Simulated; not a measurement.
# The substitutional impurity F_As in BAs (F-43m) at charge +2

Aim: the structure, spin and electronic states of F_As in BAs (F-43m) with charge +2. The model is a cell of 64 host atoms with 1 As taken out and 1 F put in.

Main program and level: unnamed code; plane-wave PAW DFT, PBE; relaxation and single points of a defect supercell at fixed charge in a uniform background.

## 1. Set-up

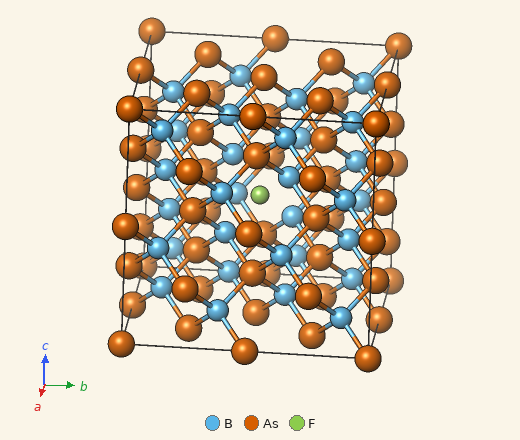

The cell as given, slightly off an axis (boron blue, arsenic orange, fluorine green). Bonds to atoms that aren't drawn are left out. Some periodic images of atoms are drawn too.

The cell holds 64 atoms: 32 B, 31 As and 1 F. Cell: a = 9.619 Å, b = 9.619 Å, c = 9.619 Å, α = 90.0°, β = 90.0°, γ = 90.0°. It derives from BAs (space group F-43m). Nearest the centre at fractional (0.375, 0.375, 0.375): F8 at 0.00 Å, B12 at 2.08 Å, B19 at 2.08 Å, B34 at 2.08 Å, B57 at 2.08 Å, As7 at 3.40 Å, As6 at 3.40 Å, As5 at 3.40 Å. The cell carries charge +2.

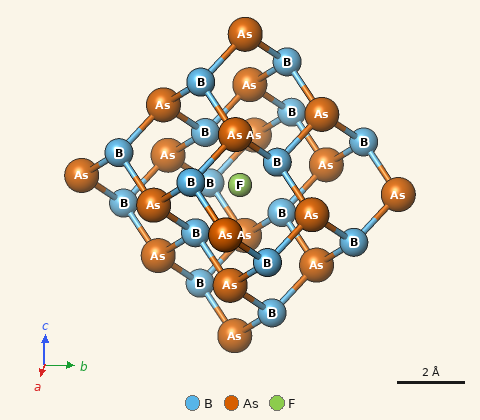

The atoms within 5 Å of the centre.

Coordinates:

```xyz
64
Lattice="9.6186 0.0000 0.0000 0.0000 0.0000 -9.6186 0.0000 9.6186 0.0000" Properties=species:S:1:pos:R:3 pbc="T T T"
B     0.0000    0.0000    0.0000
B     0.0000    2.4047   -2.4047
B     2.4047    2.4047    0.0000
B     2.4047    0.0000   -2.4047
As    1.2023    3.6070   -1.2023
As    1.2023    1.2023   -3.6070
As    3.6070    1.2023   -1.2023
F     3.6070    3.6070   -3.6070
B     0.0000    4.8093    0.0000
B     0.0000    7.2140   -2.4047
B     2.4047    7.2140    0.0000
B     2.4047    4.8093   -2.4047
As    1.2023    8.4163   -1.2023
As    1.2023    6.0116   -3.6070
As    3.6070    6.0116   -1.2023
As    3.6070    8.4163   -3.6070
B     0.0000    0.0000   -4.8093
B     0.0000    2.4047   -7.2140
B     2.4047    2.4047   -4.8093
B     2.4047    0.0000   -7.2140
As    1.2023    3.6070   -6.0116
As    1.2023    1.2023   -8.4163
As    3.6070    1.2023   -6.0116
As    3.6070    3.6070   -8.4163
B     0.0000    4.8093   -4.8093
B     0.0000    7.2140   -7.2140
B     2.4047    7.2140   -4.8093
B     2.4047    4.8093   -7.2140
As    1.2023    8.4163   -6.0116
As    1.2023    6.0116   -8.4163
As    3.6070    6.0116   -6.0116
As    3.6070    8.4163   -8.4163
B     4.8093    0.0000    0.0000
B     4.8093    2.4047   -2.4047
B     7.2140    2.4047    0.0000
B     7.2140    0.0000   -2.4047
As    6.0116    3.6070   -1.2023
As    6.0116    1.2023   -3.6070
As    8.4163    1.2023   -1.2023
As    8.4163    3.6070   -3.6070
B     4.8093    4.8093    0.0000
B     4.8093    7.2140   -2.4047
B     7.2140    7.2140    0.0000
B     7.2140    4.8093   -2.4047
As    6.0116    8.4163   -1.2023
As    6.0116    6.0116   -3.6070
As    8.4163    6.0116   -1.2023
As    8.4163    8.4163   -3.6070
B     4.8093    0.0000   -4.8093
B     4.8093    2.4047   -7.2140
B     7.2140    2.4047   -4.8093
B     7.2140    0.0000   -7.2140
As    6.0116    3.6070   -6.0116
As    6.0116    1.2023   -8.4163
As    8.4163    1.2023   -6.0116
As    8.4163    3.6070   -8.4163
B     4.8093    4.8093   -4.8093
B     4.8093    7.2140   -7.2140
B     7.2140    7.2140   -4.8093
B     7.2140    4.8093   -7.2140
As    6.0116    8.4163   -6.0116
As    6.0116    6.0116   -8.4163
As    8.4163    6.0116   -6.0116
As    8.4163    8.4163   -8.4163
```

Screening for the image-charge correction: ε∞ = 9.86, ε0 = 9.94, from a response run on this crystal (DFPT, PBE) at that run's own cell.

The cell's shortest repeat is 9.6 Å.

## 2. Geometry, PBE

Random displacements of about 0.03 Å break the site symmetry at the start, so that the relaxation can reach a distorted minimum if there is one. Forces are taken at the zone centre alone. The cell holds 2 electrons fewer than the neutral one, with a uniform background that keeps it neutral on the whole.

The input, qp2.relax_smeared/input.yaml:

```yaml
crystal:
  lattice:
    - [4.80930556, 0.0, 0.0]
    - [0.0, 0.0, -4.80930556]
    - [0.0, 4.80930556, 0.0]
  atoms:
    - { symbol: B, position: [0.0, 0.0, 0.0] }
    - { symbol: B, position: [0.0, 0.5, 0.5] }
    - { symbol: B, position: [0.5, 0.0, 0.5] }
    - { symbol: B, position: [0.5, 0.5, 0.0] }
    - { symbol: As, position: [0.25, 0.25, 0.75] }
    - { symbol: As, position: [0.25, 0.75, 0.25] }
    - { symbol: As, position: [0.75, 0.25, 0.25] }
    - { symbol: As, position: [0.75, 0.75, 0.75] }
  supercell: [2, 2, 2]
  defects: [{ substitution: { at: 7, symbol: F } }]
total_charge: 2
basis:
  ecutwfc: 420
  xc_grid: 2
hamiltonian:
  xc: pbe
  pseudopotentials: { kind: paw, paw: { folder: soft_1 } }
kpoints:
  mp_grid: { grid: [1, 1, 1] }
scf:
  occupations: { method: fermi_dirac, width: 0.01 }
  max_iter: 60
output:
  forces: true
  charged_corrections: { epsilon: 9.86, static_epsilon: 9.94 }
relax:
  f_tol: 0.008
  max_steps: 80
  random_displacement: { amplitude: 0.03, seed: 5 }
checkpoint:
  write: "../qp2.relax_smeared.run"
  compress: false
  write_wavefunctions: true
  write_every: 100000
```

On the command line:

```console
> dft run input.yaml --threads 4 --pin off --max-ram 7536MiB --backend cpu --events-out ev --progress --plain --runs-dir out
```

Numbers of over 12 decimals in the logs are rounded to 6 here.

Log:

```text
[... repeated set-up lines and file paths are left out, and long positions are rounded to six places ...]
Engine: dft, aarch64-unknown-linux-gnu
Pseudopotentials: kind: paw
Pseudopotential: B, paw, valence charge 3, recommended cutoff 420 eV (normal), soft_1/B.paw
Pseudopotential: As, paw, valence charge 15, recommended cutoff 420 eV (normal), soft_1/As.paw
Pseudopotential: F, paw, valence charge 7, recommended cutoff 420 eV (normal), soft_1/F.paw
Functional definition: PBE
  parameter kappa = 0.804
  parameter beta = 0.066725
  exchange = pbe_x(kappa = kappa, mu = beta*pi^2/3)
  correlation = pbe_c(beta = beta)
Crystal: 64 atoms, lattice volume = 889.892 Å³
Basis set: ecut = 420 eV, 17365 PW (Γ), exchange–correlation on 144×144×144 points (8 copies of the dense FFT grid, shifted against one another)
Bands: 347, of which v1, the nominal top of the filled ones, is band 283 counted from 1 (282 counted from 0)
Symmetry: 1 space group operations
k-points: 1
Non-local potential: B, projectors of the file, l = 0: 2, l = 1: 2, l = 2: 1
Non-local potential: As, projectors of the file, l = 0: 2, l = 1: 2, l = 2: 3, l = 3: 1
Non-local potential: F, projectors of the file, l = 0: 2, l = 1: 2, l = 2: 1
PAW form: soft (Blöchl's): semilocal exchange-correlation on the pseudo side does not see the compensation charge
PAW one-centre angular grid: B, 110 points (default); XC on 64 Gauss nodes
PAW one-centre angular grid: As, 590 points (default); XC on 64 Gauss nodes
PAW one-centre angular grid: F, 110 points (default); XC on 64 Gauss nodes
Initial density: superposition of atomic densities (chi_scale 0.1, normalization cell, long waves kept (reshape's long-wave potential 0.83 eV rms))
Initial wavefunctions: pseudopotential atomic-orbital guess
Functional: x = pbe(κ = 0.804, μ = 0.219515), c = pbe(β = 0.066725)
SCF iter   1: F=—  HF=-156417.259598 eV  |F-HF|=—  |Δ(HF+E_count)|=         —  Δρ=1.75e-1  dr2=6.18e2  ethr=3.10e-3  ⟨swp⟩=5.0  Hψ=1222  notcnv=0  defer=31
preconditioner: auto → Resta (q_TF=auto, 2.530 Å⁻¹)  ε∞=4.6  [insulator: Δε(μ)=0.081 eV  Ē_g=10.426 eV  σ=0.010 eV  W_gap=0.97  n_scr=250 (ndim 8)  ℏωp=19.9 eV  f_vac=0.000  D(μ)=7.07/eV (n_scr^D=26)  ε∞_Penn≈4.6]
SCF iter   2: F=—  HF=-156382.772826 eV  |F-HF|=—  |Δ(HF+E_count)|=    3.45e1  Δρ=1.24e-1  dr2=1.61e2  ethr=3.10e-3  ⟨swp⟩=18.0  Hψ=2824  notcnv=0  defer=53
SCF iter   3: F=—  HF=-156355.324256 eV  |F-HF|=—  |Δ(HF+E_count)|=    2.74e1  Δρ=5.60e-2  dr2=2.61e1  ethr=3.10e-3  ⟨swp⟩=10.0  Hψ=1104  notcnv=0  defer=57
SCF iter   4: F=—  HF=-156353.530790 eV  |F-HF|=—  |Δ(HF+E_count)|=    1.79e0  Δρ=6.57e-2  dr2=3.92e1  ethr=3.10e-3  ⟨swp⟩=14.0  Hψ=1164  notcnv=0  defer=57
SCF iter   5: F=—  HF=-156349.157341 eV  |F-HF|=—  |Δ(HF+E_count)|=    4.37e0  Δρ=1.86e-2  dr2=2.77e0  ethr=3.10e-3  ⟨swp⟩=4.0  Hψ=556  notcnv=0  defer=54
SCF iter   6: F=—  HF=-156349.077030 eV  |F-HF|=—  |Δ(HF+E_count)|=   8.03e-2  Δρ=1.45e-2  dr2=3.49e0  ethr=4.89e-4  ⟨swp⟩=6.0  Hψ=463  notcnv=0  defer=57
SCF iter   7: F=—  HF=-156348.853335 eV  |F-HF|=—  |Δ(HF+E_count)|=   2.24e-1  Δρ=5.75e-3  dr2=3.48e-1  ethr=4.89e-4  ⟨swp⟩=7.0  Hψ=452  notcnv=0  defer=54
SCF iter   8: F=—  HF=-156348.813562 eV  |F-HF|=—  |Δ(HF+E_count)|=   3.98e-2  Δρ=2.46e-3  dr2=7.34e-2  ethr=6.14e-5  ⟨swp⟩=5.0  Hψ=565  notcnv=0  defer=60
SCF iter   9: F=—  HF=-156348.801807 eV  |F-HF|=—  |Δ(HF+E_count)|=   1.18e-2  Δρ=1.00e-3  dr2=1.43e-2  ethr=1.30e-5  ⟨swp⟩=6.0  Hψ=465  notcnv=0  defer=61
SCF iter  10: F=—  HF=-156348.799445 eV  |F-HF|=—  |Δ(HF+E_count)|=   2.36e-3  Δρ=5.31e-4  dr2=3.95e-3  ethr=2.53e-6  ⟨swp⟩=6.0  Hψ=459  notcnv=0  defer=57
SCF iter  11: F=—  HF=-156348.798529 eV  |F-HF|=—  |Δ(HF+E_count)|=   9.15e-4  Δρ=1.01e-4  dr2=2.48e-4  ethr=6.98e-7  ⟨swp⟩=6.0  Hψ=591  notcnv=0  defer=55
SCF iter  12: F=—  HF=-156348.798166 eV  |F-HF|=—  |Δ(HF+E_count)|=   3.63e-4  Δρ=3.72e-5  dr2=3.31e-5  ethr=4.38e-8  ⟨swp⟩=4.0  Hψ=644  notcnv=0  defer=54
SCF iter  13: F=—  HF=-156348.798166 eV  |F-HF|=—  |Δ(HF+E_count)|=   1.11e-7  Δρ=1.48e-5  dr2=6.75e-6  ethr=5.85e-9  ⟨swp⟩=2.0  Hψ=422  notcnv=0  defer=54
SCF iter  14: F=-156348.798165 eV  HF=-156348.798166 eV  |F-HF|=9.75e-7  |Δ(HF+E_count)|=   2.56e-7  Δρ=5.95e-6  dr2=1.08e-6  ethr=2.83e-10  ⟨swp⟩=7.0  Hψ=1262  notcnv=0
SCF 1 converged in 14 iterations: F = -156348.798165 eV  dr2 = 1.08e-6
  greatest PAW one-centre occupation: 0.999 electrons in one spin orbital (limit 2), on the As atom at site 31 (counted from 0), in its partial waves of l = 2
relax step   1: F+E_penalty+E_count = -156348.79816512 eV  Δ(F+E_penalty+E_count) = +0.000e0 eV  max|allowed force component| = 9.946e-1 eV/Å  Δτ_max = 0.0000 Å  (14 SCF iters, dr2 threshold 1.60e-6 eV, accepted)
[... the SCF cycles and remarks between the steps are left out from here to the last step ...]
relax step   2: F+E_penalty+E_count = -156349.34726961 eV  Δ(F+E_penalty+E_count) = -5.491e-1 eV  max|allowed force component| = 4.327e-1 eV/Å  Δτ_max = 0.0789 Å  (7 SCF iters, dr2 threshold 6.18e-5 eV, accepted)
relax step   3: F+E_penalty+E_count = -156349.66540226 eV  Δ(F+E_penalty+E_count) = -3.181e-1 eV  max|allowed force component| = 6.046e-1 eV/Å  Δτ_max = 0.1552 Å  (8 SCF iters, dr2 threshold 1.17e-5 eV, accepted)
relax step   4: F+E_penalty+E_count = -156350.01427766 eV  Δ(F+E_penalty+E_count) = -3.489e-1 eV  max|allowed force component| = 1.170e0 eV/Å  Δτ_max = 0.1955 Å  (6 SCF iters, dr2 threshold 6.92e-5 eV, accepted)
relax step   5: F+E_penalty+E_count = -156350.60445143 eV  Δ(F+E_penalty+E_count) = -5.902e-1 eV  max|allowed force component| = 1.415e0 eV/Å  Δτ_max = 0.1932 Å  (6 SCF iters, dr2 threshold 1.00e-4 eV, accepted)
relax step   6: F+E_penalty+E_count = -156350.92411909 eV  Δ(F+E_penalty+E_count) = -3.197e-1 eV  max|allowed force component| = 8.871e-1 eV/Å  Δτ_max = 0.1979 Å  (6 SCF iters, dr2 threshold 1.00e-4 eV, accepted)
relax step   7: F+E_penalty+E_count = -156351.02773506 eV  Δ(F+E_penalty+E_count) = -1.036e-1 eV  max|allowed force component| = 1.679e-1 eV/Å  Δτ_max = 0.1594 Å  (6 SCF iters, dr2 threshold 1.00e-4 eV, accepted)
relax step   8: F+E_penalty+E_count = -156351.04743683 eV  Δ(F+E_penalty+E_count) = -1.970e-2 eV  max|allowed force component| = 1.812e-1 eV/Å  Δτ_max = 0.0906 Å  (7 SCF iters, dr2 threshold 1.76e-6 eV, accepted)
relax step   9: F+E_penalty+E_count = -156351.06019999 eV  Δ(F+E_penalty+E_count) = -1.276e-2 eV  max|allowed force component| = 3.714e-2 eV/Å  Δτ_max = 0.0397 Å  (6 SCF iters, dr2 threshold 2.05e-6 eV, accepted)
relax step  10: F+E_penalty+E_count = -156351.06098025 eV  Δ(F+E_penalty+E_count) = -7.803e-4 eV  max|allowed force component| = 1.688e-2 eV/Å  Δτ_max = 0.0118 Å  (6 SCF iters, accepted)
SCF iter   1: F=—  HF=-156351.061931 eV  |F-HF|=—  |Δ(HF+E_count)|=         —  Δρ=3.63e-4  dr2=1.24e-3  ethr=1.08e-6  ⟨swp⟩=4.0  Hψ=703  notcnv=0  defer=55
SCF iter   2: F=—  HF=-156351.061651 eV  |F-HF|=—  |Δ(HF+E_count)|=   2.80e-4  Δρ=1.65e-4  dr2=2.47e-4  ethr=2.20e-7  ⟨swp⟩=2.0  Hψ=524  notcnv=0  defer=55
SCF iter   3: F=—  HF=-156351.061574 eV  |F-HF|=—  |Δ(HF+E_count)|=   7.71e-5  Δρ=2.94e-5  dr2=6.12e-6  ethr=4.36e-8  ⟨swp⟩=2.0  Hψ=420  notcnv=0  defer=55
SCF iter   4: F=—  HF=-156351.061160 eV  |F-HF|=—  |Δ(HF+E_count)|=   4.14e-4  Δρ=7.70e-6  dr2=4.53e-7  ethr=1.08e-9  ⟨swp⟩=2.0  Hψ=569  notcnv=0  defer=55
SCF iter   5: F=—  HF=-156351.061160 eV  |F-HF|=—  |Δ(HF+E_count)|=   9.12e-8  Δρ=2.75e-6  dr2=7.38e-8  ethr=8.00e-11  ⟨swp⟩=2.0  Hψ=569  notcnv=0  defer=55
SCF iter   6: F=-156351.061160 eV  HF=-156351.061160 eV  |F-HF|=2.04e-10  |Δ(HF+E_count)|=   4.31e-8  Δρ=1.16e-6  dr2=9.67e-9  ethr=1.13e-11  ⟨swp⟩=5.0  Hψ=1202  notcnv=0
SCF 11 converged in 6 iterations: F = -156351.061160 eV  dr2 = 9.67e-9
relax step  11: F+E_penalty+E_count = -156351.06116036 eV  Δ(F+E_penalty+E_count) = -1.801e-4 eV  max|allowed force component| = 3.059e-3 eV/Å  Δτ_max = 0.0072 Å  (6 SCF iters, accepted)
NSCF: frozen V_eff on 1 k-points
the band table was solved once a step of the walk had ended and its energy, with any forces and stress, was formed, with the checks that follow a solve (1275 applications of the Hamiltonian). They found nothing against the state; [...]
SCF converged after 6 iterations
Free energy (F): -156351.061160 eV
Harris-Foulkes:  -156351.061160 eV  (|F-HF|=2.04e-10)
Internal energy: -156351.061160 eV  (E = F + TS)
E sigma→0 (E₀):  -156351.061160 eV
Fermi energy:    10.052291 eV
--- Per-component energies (eV) ---
  E_band       = -7046.389092
  E_kinetic    = 4754.870676
  E_local      = -62809.912617  (includes V_loc(G=0)·N_el)
  E_nonlocal   = -11819.244408
  E_hartree    = 35046.887349
  E_xc         = -3280.981570
  E_vxc        = -3586.285885  (∫ρ·V_xc dr)
  E_paw        = -65148.530855  (= ΣΔE_a)
  E_vpaw       = -3679.590902  (= ΣTr[D̂ρ^β])
  E_aug_tail   = 0.000552  (compensation charges beyond the density's cutoff)
  E_ewald      = -53094.150287
  E_smearing   = -0.000000  (= −TS)
  E_closure    = -0.000000  (closes the sum)
  E_deformation_potential = 32.694708  (in the stress; not in F)
  Σ components = -156351.061160   (vs F -156351.061160, Δ=0.00e0)
--- Forces (eV/Å), atoms counted from 1 ---
  atom   1  B     -0.00020614    -0.00255487     0.00083957
  atom   2  B      0.00044399    -0.00012161     0.00085799
  [... 2 atoms left out ...]
  atom   5  As     0.00020891     0.00138342    -0.00066800
  atom   6  As    -0.00068335     0.00068299    -0.00111092
  atom   7  As     0.00079443     0.00075120     0.00020854
  atom   8  F     -0.00120430     0.00001369     0.00068735
  [... 3 atoms left out ...]
  atom  12  B      0.00028747    -0.00052170    -0.00032170
  [... 6 atoms left out ...]
  atom  19  B      0.00004411    -0.00006177     0.00052487
  [... 1 atom left out ...]
  atom  21  As    -0.00122497    -0.00027508    -0.00017661
  [... 1 atom left out ...]
  atom  23  As     0.00018348    -0.00187653    -0.00218381
  [... 10 atoms left out ...]
  atom  34  B     -0.00019299    -0.00068386    -0.00036599
  [... 22 atoms left out ...]
  atom  57  B      0.00089770    -0.00000449    -0.00057993
  [... 7 atoms left out ...]
  max |Σ_I F_I| component: 1.38e-4 eV/Å
--- Charged-cell corrections in eV (Makov–Payne, q = +2.000 e, ε = 9.940) ---
  F (periodic)     = -156351.061160  (uncorrected; the corrections below are reported, never added to it)
  E_corr1          = +0.854649  (monopole, q²α_M/2εL)
  F Makov-Payne    = -156350.206511  (F + E_corr1; no measured alignment; for a localised charge, not one spread in a band: unchecked)
  no potential alignment in this run, which stands beside a crystal: run the host's input off dft write-host-input, and read the two finished runs by dft place-levels (neither reads a slab, a wire or a sheet, whose cell leaves a vacuum)
--- Band table (eV) ---
  k-point 0: bands = ["-25.7590", "-25.7559", "-25.7559", "-25.7479", [... 339 left out ...] "16.1176", "16.1574", "16.1575", "16.1975"]
--- Relaxed structure (11 steps of the walk, 11 accepted, 0 SCFs on fresh bases) ---
  F+E_penalty+E_count = -156351.06116036 eV   max|allowed force component| = 3.059e-3 eV/Å
  atoms:
    - { symbol: B, position: [0.000235, 0.000437, 0.000154] }
    - { symbol: B, position: [-0.002133, 0.250070, 0.249770] }
    [... 2 atoms left out ...]
    - { symbol: As, position: [0.124266, 0.124468, 0.369993] }
    - { symbol: As, position: [0.124259, 0.370295, 0.124170] }
    - { symbol: As, position: [0.370095, 0.124455, 0.124167] }
    - { symbol: F, position: [0.418310, 0.418477, 0.418157] }
    [... 3 atoms left out ...]
    - { symbol: B, position: [0.228197, 0.228401, 0.518844] }
    [... 6 atoms left out ...]
    - { symbol: B, position: [0.228194, 0.519129, 0.228122] }
    [... 1 atom left out ...]
    - { symbol: As, position: [0.124123, 0.623678, 0.374998] }
    [... 1 atom left out ...]
    - { symbol: As, position: [0.375081, 0.623657, 0.124054] }
    [... 10 atoms left out ...]
    - { symbol: B, position: [0.518920, 0.228401, 0.228125] }
    [... 22 atoms left out ...]
    - { symbol: B, position: [0.502714, 0.502907, 0.502619] }
    [... 7 atoms left out ...]
```

It took 72 s on 4 threads of Arm Neoverse V2, shared host; peak memory 1.3 GiB.

The steps of the relaxation:

```
step  energy less that of the first step (eV)  largest force component (eV/Å)
   1                                   0.0000                          0.9946
   2                                  -0.5491                          0.4327
   3                                  -0.8672                          0.6046
   4                                  -1.2161                          1.1697
   5                                  -1.8063                          1.4154
   6                                  -2.1260                          0.8871
   7                                  -2.2296                          0.1679
   8                                  -2.2493                          0.1812
   9                                  -2.2620                          0.0371
  10                                  -2.2628                          0.0169
  11                                  -2.2630                          0.0031
```

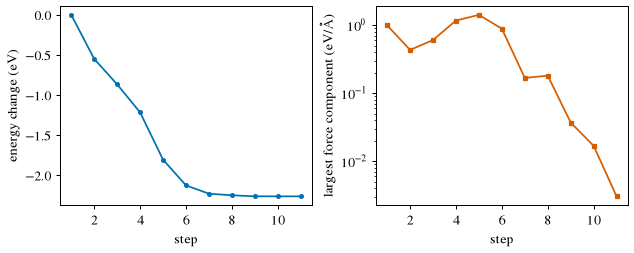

Energy and largest force along the relaxation.

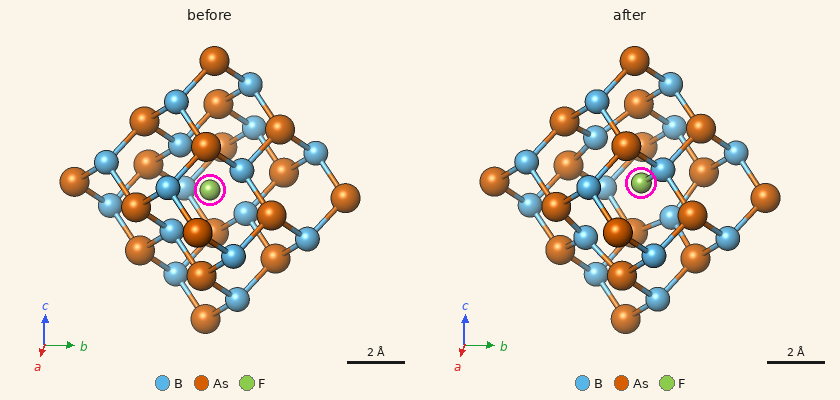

Before and after: the atoms that start within 5 Å of the centre. F8, which moves most, is ringed if it is among them.

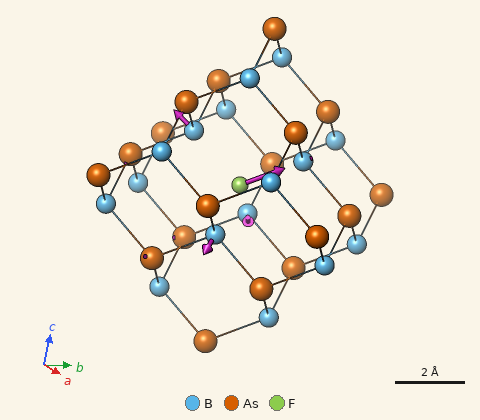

Displacements in the relaxation from the typed sites near the centre, exaggerated, the mean shift taken out; the longest in the cell stands for 0.72 Å.

The atoms that moved most (Å, from the sites as typed, ahead of the random displacement, the mean shift of all atoms taken out):

```csv
atom,dx,dy,dz,length
F8,0.415,0.415,-0.415,0.719
B12,-0.211,0.181,0.211,0.349
B19,-0.211,-0.211,-0.181,0.349
B34,0.181,-0.211,0.211,0.349
As5,-0.008,-0.048,0.008,0.050
As6,-0.008,-0.008,0.048,0.050
As7,-0.048,-0.008,0.008,0.050
B57,0.025,0.025,-0.025,0.043
```

The largest force component ends at 0.0031 eV/Å, within the tolerance of 0.008 eV/Å. The energy fell by 2.26 eV, counted from the randomly displaced start.

Neighbours of F8 at the end:

| atom | distance (Å) |
| --- | --- |
| B57 | 1.407 |
| B34 | 2.760 |
| B19 | 2.761 |
| B12 | 2.761 |
| As53 | 2.872 |
| As46 | 2.873 |
| As31 | 2.873 |
| As38 | 3.474 |
| As23 | 3.474 |
| As37 | 3.474 |
| As15 | 3.475 |
| As21 | 3.475 |
| As14 | 3.475 |

Among the atoms that came to bonding distance: B57–F8 1.41 Å (from 2.08).

(Part 1 of 2 ends here.)

[Logs are printed without paths, hosts, clocks, repeated set-up lines and the standing remarks that a program may print on its own settings, such as how far it seeks lower states.]

[Hosts, paths, dates, database ids (printed as entryN), source tags and the programs' standing remarks are cut or masked in the printed files.]

[A defect's name tells the site on which it was built; relaxed atoms can leave that site.]

[For some hosts the program warned that the k-mesh of the response run may be too coarse for force constants and the static dielectric constant; such warnings are not shown here.]
